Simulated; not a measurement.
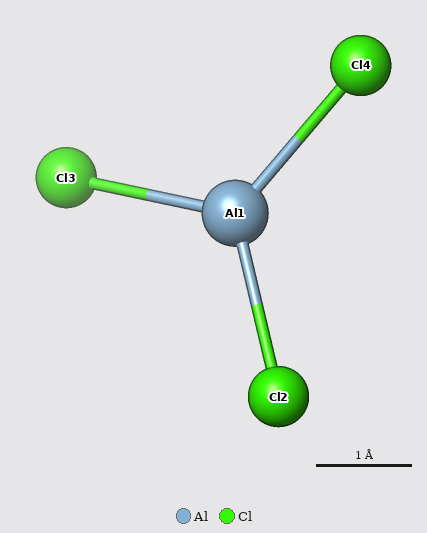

**Figure 1.** The input geometry (ball-and-stick view, seen at a tilt; atoms are numbered from 1 in the order of the input). Sticks mark near contacts. Bond lengths as drawn: Al–Cl 2.08 Å.

## Run report: AlCl$_{3}$, single-point calculation

The run: single-point calculation of AlCl$_{3}$. Method and program: UKS r2SCAN-D4/def2-TZVP.

The geometry comes from this level: B3LYP-D4/def2-TZVP.

## The input
```yaml
crystal:
  periodic: [false, false, false]
  atoms:
    - {symbol: Al, position_ang: [-0.000015, 0.000007, 0.000022]}
    - {symbol: Cl, position_ang: [-1.932212, -0.598736, 0.473846]}
    - {symbol: Cl, position_ang: [1.478150, -0.010081, 1.459970]}
    - {symbol: Cl, position_ang: [0.454078, 0.608810, -1.933828]}
basis:
  gaussian: {orbitals: def2-TZVP, initial_orbitals: start.molden}
magnetization: {spin_polarized: true, initial_magnetization: 0}
hamiltonian: {xc: r2scan, dispersion: d4}
scf: {omitted_lower_state_checks: [starts]}
output: {orbitals: {seedname: orbitals}}
```

Machine: 2 threads of Arm Neoverse V2, 23 GiB of memory available, shared host.

Run as:
```bash
dft run in.yaml --threads 2 --pin off --events-out ev --progress --plain --max-ram 4352MiB
```

## What the program printed
```
Functional definition: r2SCAN
  name "r2SCAN"
  cite "Furness, Kaplan, Ning, Perdew & Sun, J. Phys. Chem. Lett. 11, 8208 (2020) doi:10.1021/acs.jpclett.0c02405"
  cite "Furness, Kaplan, Ning, Perdew & Sun, J. Phys. Chem. Lett. 11, 9248 (2020) doi:10.1021/acs.jpclett.0c03077"
  parent r2scan
  parameter k0 = 0.174
  parameter k1 = 0.065
  parameter a1 = 4.9479
  exchange = r2scan_x(k0 = k0, k1 = k1, a1 = a1)
  correlation = r2scan_c
these checks for a lower state are left out or cut short: starts
1027 factors; their error is unknown
mean field evaluation 1: about -44169.0247 eV, gradient 7.7e0 eV
mean field evaluation 2: about -44169.0504 eV, gradient 5.1e-2 eV
mean field evaluation 4: about -44169.0413 eV, gradient 9.3e-5 eV
mean field -44169.04129159 eV, -1623.1823286144 hartree, gradient 6.3e-6 eV, S^2 0.000000; 0 other end points of the search recorded, 0 dependent functions left out
reference -44169.04130310 eV, -1623.1823290376 hartree; 32, 32 occupied and 116, 116 virtual orbitals, 1027 factors
Total energy: -44169.07230012 eV, -1623.1834681569 hartree
Checks for a lower state left out: starts
```

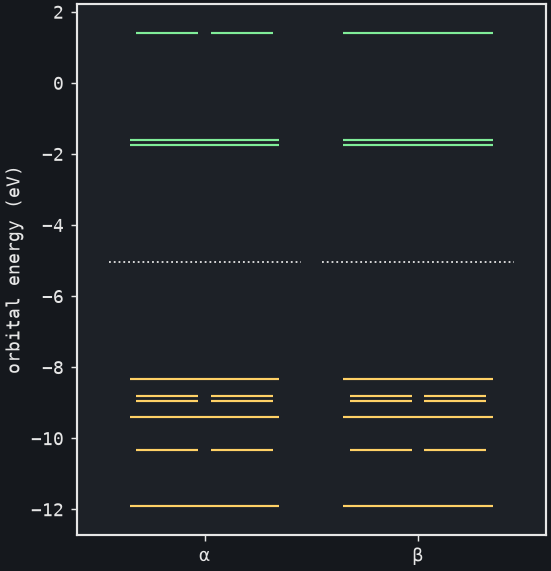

**Figure 2.** Orbital energies near the frontier for α and β spins; the dotted line parts filled from empty levels, and levels within 0.02 eV of each other stand side by side. α: highest filled −8.34 eV, lowest empty −1.75 eV, 6.59 eV apart; β: highest filled −8.34 eV, lowest empty −1.75 eV, 6.59 eV apart.

## Summary

- outcome: converged
- total energy: −44169.0723 eV
- mean-field energy: −44169.0413 eV
- dispersion energy: −0.0310 eV
- SCF solution under orbital rotations: stable
- HOMO: −8.34 eV
- LUMO: −1.75 eV
- wall time: 7.5 s (CPU time 14 s)
- peak memory: 0.25 GiB
